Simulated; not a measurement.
**NiSi: single-point calculation**

NiSi (Pmmn, 4 atoms in the cell), computed with DFT, PBE, plane waves, PAW, no spin polarisation.

The structure derives from a Materials Project entry. Figures and captions count atoms from 1; the log counts them from 0 in places.

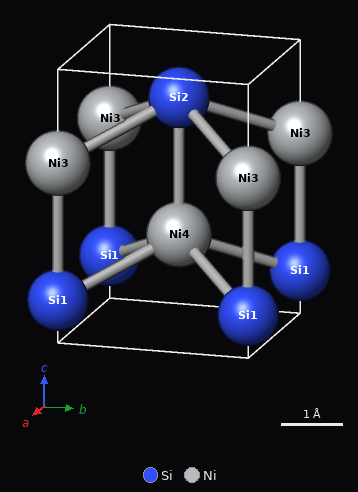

Figure 1. The structure as given in the input (ball-and-stick view of the cell of the calculation, seen slightly off an axis; atoms are numbered from 1 in the order of the input). Near neighbours in the crystal (not all of them lie inside the picture): Si has 6 Ni at 2.34 to 2.37 Å; Ni has 6 Si at 2.34 to 2.37 Å.

The input:
```yaml
crystal:
  lattice:
    - [2.94277066, 0.0, 0.0]
    - [0.0, 3.28032554, 0.0]
    - [0.0, 0.0, 4.67744676]
  atoms:
    - { symbol: Si, position: [0.0, 0.0, 0.15685684] }
    - { symbol: Si, position: [0.5, 0.5, 0.84314316] }
    - { symbol: Ni, position: [0.0, 0.0, 0.65750441] }
    - { symbol: Ni, position: [0.5, 0.5, 0.34249559] }
basis:
  ecutwfc: 420
kpoints:
  mp_grid: { grid: [6, 6, 4] }
hamiltonian:
  xc: pbe
scf:
  occupations: { method: gaussian, width: 0.1 }
output:
  forces: true
  stress: true
  eigenvalues: true
```

Launched with:
```bash
dft run input.yaml --threads 1 --pin off --max-ram 2560MiB --backend cpu --events-out ev --progress --plain --runs-dir out
```

What the program printed:
```
Engine: dft, x86_64-unknown-linux-gnu
Pseudopotentials: kind: paw
Pseudopotential: Si, paw, valence charge 4, recommended cutoff 420 eV (normal), Si.paw
Pseudopotential: Ni, paw, valence charge 18, recommended cutoff 420 eV (normal), Ni.paw
Functional definition: PBE
  parameter kappa = 0.804
  parameter beta = 0.06672455060314922
  exchange = pbe_x(kappa = kappa, mu = beta*pi^2/3)
  correlation = pbe_c(beta = beta)
Crystal: 4 atoms, lattice volume = 45.153 Å³
Basis set: ecut = 420 eV, 893 PW (Γ), exchange–correlation on 40×48×64 points (8 copies of the dense FFT grid, shifted against one another)
Bands: 27, of which v1, the nominal top of the filled ones, is band 22 counted from 1 (21 counted from 0)
Symmetry: 8 space group operations
Space group: Pmmn (ITA 59), of the structure as read, at distance tolerance 3.6e-5 Å
k-points: 48 of 144
Non-local potential: Si, projectors of the file, l = 0: 2, l = 1: 2, l = 2: 2
Non-local potential: Ni, projectors of the file, l = 0: 3, l = 1: 2, l = 2: 3, l = 3: 1
PAW form: soft (Blöchl's): semilocal exchange-correlation on the pseudo side does not see the compensation charge
PAW one-centre angular grid: Si, 110 points (default); XC on 64 Gauss nodes
PAW one-centre angular grid: Ni, 590 points (default); XC on 64 Gauss nodes
Initial density: superposition of atomic densities (neutral atoms: chi_scale 0, normalization atom), corrected by the library's trained network
Initial wavefunctions: pseudopotential atomic-orbital guess
Functional: x = pbe(κ = 0.804, μ = 0.2195149727645171), c = pbe(β = 0.06672455060314922)
SCF iter   1: F=—  HF=-12952.840488 eV  |F-HF|=—  |Δ(HF+E_count)|=         —  Δρ=5.74e-3  dr2=4.97e-3  ethr=1.77e-3  ⟨swp⟩=5.2  Hψ=5408  notcnv=0
preconditioner: auto → Kerker (q_TF=auto, 2.717 Å⁻¹)  [metal: Δε(μ)=0.055 eV  Ē_g=7.636 eV  σ=0.100 eV  W_gap=0.29  n_scr=16 (ndim 8)  ℏωp=29.2 eV  f_vac=0.000  D(μ)=1.17/eV (n_scr^D=6)]
SCF iter   2: F=—  HF=-12952.839119 eV  |F-HF|=—  |Δ(HF+E_count)|=   1.37e-3  Δρ=2.81e-3  dr2=1.74e-3  ethr=1.13e-5  ⟨swp⟩=2.0  Hψ=2289  notcnv=0
SCF iter   3: F=—  HF=-12952.838665 eV  |F-HF|=—  |Δ(HF+E_count)|=   4.55e-4  Δρ=5.85e-4  dr2=1.49e-4  ethr=3.95e-6  ⟨swp⟩=2.3  Hψ=1837  notcnv=0
SCF iter   4: F=—  HF=-12952.838642 eV  |F-HF|=—  |Δ(HF+E_count)|=   2.26e-5  Δρ=2.14e-4  dr2=2.22e-5  ethr=3.38e-7  ⟨swp⟩=2.3  Hψ=2026  notcnv=0
SCF iter   5: F=—  HF=-12952.838618 eV  |F-HF|=—  |Δ(HF+E_count)|=   2.37e-5  Δρ=1.15e-4  dr2=4.94e-6  ethr=5.05e-8  ⟨swp⟩=2.0  Hψ=1983  notcnv=0
SCF iter   6: F=—  HF=-12952.838618 eV  |F-HF|=—  |Δ(HF+E_count)|=   5.44e-7  Δρ=3.15e-5  dr2=4.62e-7  ethr=1.12e-8  ⟨swp⟩=1.0  Hψ=1263  notcnv=0
SCF iter   7: F=-12952.838618 eV  HF=-12952.838618 eV  |F-HF|=3.29e-9  |Δ(HF+E_count)|=   7.69e-8  Δρ=3.81e-6  dr2=7.97e-9  ethr=2.27e-10  ⟨swp⟩=6.8  Hψ=5629  notcnv=0
SCF 1 converged in 7 iterations: F = -12952.838618 eV  dr2 = 7.97e-9
  greatest PAW one-centre occupation: 1.001 electrons in one spin orbital (limit 2), on the Ni atom at site 3 (counted from 0), in its partial waves of l = 1
SCF converged after 7 iterations
Free energy (F): -12952.838618 eV
Harris-Foulkes:  -12952.838618 eV  (|F-HF|=3.29e-9)
Internal energy: -12952.832786 eV  (E = F + TS)
E sigma→0 (E₀):  -12952.835702 eV
Entropy (-TS):   -0.005832 eV (-1.458 meV/atom)
Fermi energy:    16.244065 eV
--- Per-component energies (eV) ---
  E_band       = -590.925730
  E_kinetic    = 659.504386
  E_local      = -8858.921789  (includes V_loc(G=0)·N_el)
  E_nonlocal   = 1320.618044
  E_hartree    = 3833.443187
  E_xc         = -286.044664
  E_vxc        = -320.466974  (∫ρ·V_xc dr)
  E_paw        = -4286.378430  (= ΣΔE_a)
  E_vpaw       = -1058.544674  (= ΣTr[D̂ρ^β])
  E_aug_tail   = 0.001093  (compensation charges beyond the density's cutoff)
  E_ewald      = -5335.054613
  E_smearing   = -0.005832  (= −TS)
  E_closure    = 0.000000  (closes the sum)
  Σ components = -12952.838618   (vs F -12952.838618, Δ=0.00e0)
--- Forces (eV/Å), atoms counted from 1 ---
  atom   1  Si     0.00000000     0.00000000    -0.02047461
  atom   2  Si     0.00000000     0.00000000     0.02047461
  atom   3  Ni     0.00000000     0.00000000    -0.04770403
  atom   4  Ni     0.00000000     0.00000000     0.04770403
  max |Σ_I F_I| component: 6.94e-18 eV/Å
--- Stress (GPa, compression-positive) ---
        6.740381       0.000000       0.000000
        0.000000       5.493403       0.000000
        0.000000       0.000000       6.834002
  P = ⅓ Tr σ = 6.3559 GPa (63.559 kbar)
--- Band table (eV; the first three rows and the last of 48) ---
  k-point 0: bands = ["-87.7155", "-87.7060", "-48.2415", "-48.2129", "-48.1220", "-48.0835", "-48.0336", "-48.0046", "2.1724", "7.9949", "9.6188", "12.0031", "12.5183", "13.3202", "13.4299", "13.5017", "13.5669", "13.6182", "13.9884", "14.2979", "14.3164", "14.9687", "17.5889", "19.0899", "21.5279", "21.8986", "23.6309"]
  k-point 1: bands = ["-87.7155", "-87.7060", "-48.2414", "-48.2132", "-48.1220", "-48.0836", "-48.0336", "-48.0046", "2.4926", "6.5447", "10.3999", "12.1244", "12.4130", "13.3478", "13.3609", "13.4300", "13.4518", "13.6072", "13.8088", "14.2738", "15.6430", "15.8651", "18.2265", "18.9114", "19.9058", "21.7855", "22.3132"]
  k-point 2: bands = ["-87.7155", "-87.7060", "-48.2412", "-48.2136", "-48.1220", "-48.0836", "-48.0336", "-48.0046", "2.9666", "5.4250", "10.7653", "12.2645", "12.3042", "13.2371", "13.2496", "13.4081", "13.4750", "13.5434", "13.6176", "14.2484", "17.4472", "17.9371", "18.3392", "18.7638", "19.2617", "19.9632", "20.8647"]
  k-point 47: bands = ["-87.7096", "-87.7096", "-48.2257", "-48.2257", "-48.1119", "-48.1119", "-48.0297", "-48.0297", "8.9338", "8.9338", "9.4462", "9.4462", "11.3228", "11.3228", "12.5914", "12.5914", "13.4803", "13.4803", "14.1957", "14.1957", "14.8063", "14.8063", "15.9263", "15.9263", "17.3866", "17.3866", "24.4480"]
```

Results in brief:

| quantity | value |
| --- | --- |
| outcome | converged |
| space group (tolerance 0.01 Å) | Pmmn (59) |
| electrons treated | 44 |
| free energy | −12952.8386 eV |
| Fermi energy | 16.244 eV |
| gap on the k-point mesh | none (metallic) |
| pressure | 6.36 GPa |
| largest force (length of the vector) | 0.048 eV/Å |
| hardware | 1 thread of Intel Xeon @ 2.70GHz, 189 GiB of memory available, shared host |
| wall time | 4.8 s |
| peak memory | 0.36 GiB |

These settings are looser than, or depart from, a standard set-up, so the numbers are not reference values for this system. The k-point mesh is coarse (a preliminary or cheap run), so energies and forces are approximate. The run has no spin polarisation, so a magnetic state may lie lower.
